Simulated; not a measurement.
# Relaxation around Pb on the Mg site in MgF₂

Pb on the Mg site in MgF₂, a crystal with space group P4₂/mnm: charge state +1, in a supercell of 72 atoms whose total spin moment was set to 1 μB. The atoms were relaxed with PBEsol.

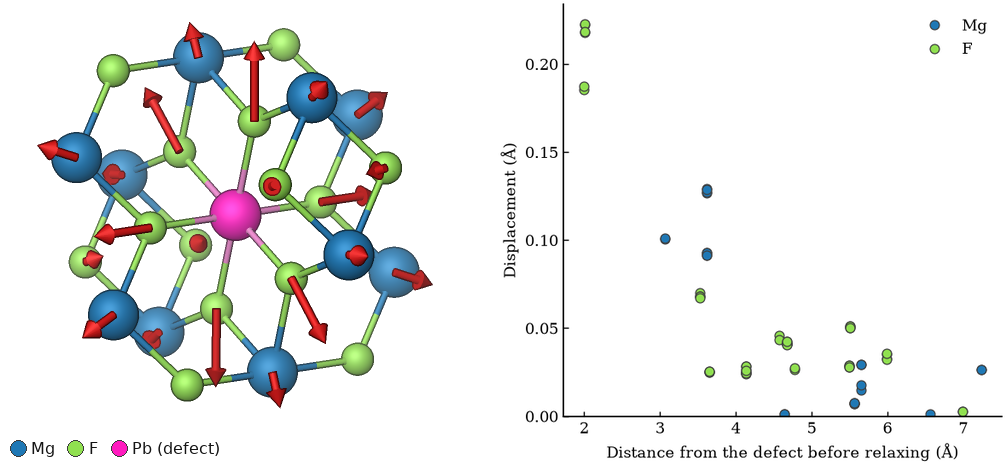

Left: the surroundings of the defect before relaxing, with arrows 7 times as long as the displacements. Right: how far each other atom moves.

The nearest neighbours of the Pb atom are six F. Their distance from it grows from 2.00 to 2.20 Å on average. The largest displacement of another atom is 0.22 Å; beyond 4.6 Å, half the shortest distance between a defect and its periodic image, no atom moves by more than 0.06 Å.

Measured cost: 2.6 min on 4 threads of Arm Neoverse V1, shared host (relaxation of atoms, PBEsol, spin-polarised, Mg23PbF48, 72 atoms, charge +1, k-mesh 1×1×1, cutoff 420 eV).
